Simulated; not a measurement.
**C2H10AsB: single-point calculation**

C2H10AsB, computed with RKS B3LYP-D4/def2-TZVPP.

The geometry is the reactant side of a reaction. The reaction was set up to form B1–As7 and C2–H6 and to break B1–C2 and H6–As7 (atoms counted from 1 in the order of the input); sticks are drawn by distance alone. The geometry comes from this level: PBE0-D4/def2-TZVP.

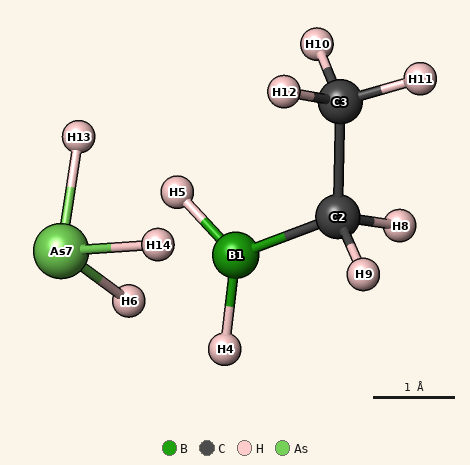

*The input geometry (ball-and-stick view, seen at a tilt; atoms are numbered from 1 in the order of the input).*

Results in brief

- outcome: converged
- total energy: −63756.9974 eV
- mean-field energy: −63756.5831 eV
- dispersion energy: −0.4142 eV
- SCF solution under orbital rotations: stable
- hardware: 8 threads of Intel Xeon, 31 GiB of memory available, shared host
- wall time: 1.1 s (CPU time 7.3 s)
- peak memory: 0.64 GiB

Input
```yaml
crystal:
  periodic: [false, false, false]
  atoms:
    - {symbol: B, position_ang: [-0.551804, 1.095181, 0.593927]}
    - {symbol: C, position_ang: [0.198577, -0.161263, 1.126423]}
    - {symbol: C, position_ang: [-0.162679, -1.521018, 0.546565]}
    - {symbol: H, position_ang: [-0.158987, 2.193838, 0.885356]}
    - {symbol: H, position_ang: [-1.643446, 1.004694, 0.102456]}
    - {symbol: H, position_ang: [0.292207, 1.692391, -1.025838]}
    - {symbol: As, position_ang: [0.543448, 1.161689, -2.445357]}
    - {symbol: H, position_ang: [-0.095156, -0.130108, 2.194108]}
    - {symbol: H, position_ang: [1.283453, -0.013650, 1.154958]}
    - {symbol: H, position_ang: [-1.244965, -1.673191, 0.545855]}
    - {symbol: H, position_ang: [0.290525, -2.342692, 1.107093]}
    - {symbol: H, position_ang: [0.175665, -1.607189, -0.489163]}
    - {symbol: H, position_ang: [-0.541796, 0.104758, -2.336028]}
    - {symbol: H, position_ang: [1.614856, 0.196659, -1.960353]}
basis:
  gaussian: {orbitals: def2-TZVPP}
hamiltonian: {xc: {name: B3LYP}, dispersion: d4}
```

Launched with:
```bash
dft run in.yaml --threads 8 --pin off --events-out ev --progress --plain --max-ram 19148MiB
```

The program's output
```
Functional definition: B3LYP
  name "B3LYP"
  cite "Stephens, Devlin, Chabalowski & Frisch, J. Phys. Chem. 98, 11623 (1994) doi:10.1021/j100096a001"
  cite "Becke, Phys. Rev. A 38, 3098 (1988) doi:10.1103/PhysRevA.38.3098"
  cite "Lee, Yang & Parr, Phys. Rev. B 37, 785 (1988) doi:10.1103/PhysRevB.37.785"
  cite "Vosko, Wilk & Nusair, Can. J. Phys. 58, 1200 (1980) doi:10.1139/p80-159"
  parameter a0 = 0.2
  parameter ax = 0.72
  parameter ac = 0.81
  exchange = (1 - a0 - ax)*slater_x + ax*b88_x + a0*exact_x
  correlation = (1 - ac)*vwn_rpa_c + ac*lyp_c
1535 factors; their error is unknown
mean field evaluation 1: about -63745.9104 eV, gradient 6.5e1 eV
mean field evaluation 2: about -63736.3543 eV, gradient 8.6e1 eV
mean field evaluation 4: about -63756.3839 eV, gradient 2.7e0 eV
mean field evaluation 8: about -63756.4029 eV, gradient 4.2e-2 eV
mean field evaluation 16: about -63756.5828 eV, gradient 8.0e-5 eV
mean field -63756.58282478 eV, -2343.0112030468 hartree, gradient 8.0e-5 eV, S^2 0.000000; 0 other end points of the search recorded, 0 dependent functions left out
reference -63756.58313627 eV, -2343.0112144936 hartree; 30, 30 occupied and 251, 251 virtual orbitals, 1535 factors
Total energy: -63756.99737589 eV, -2343.0264375189 hartree
```
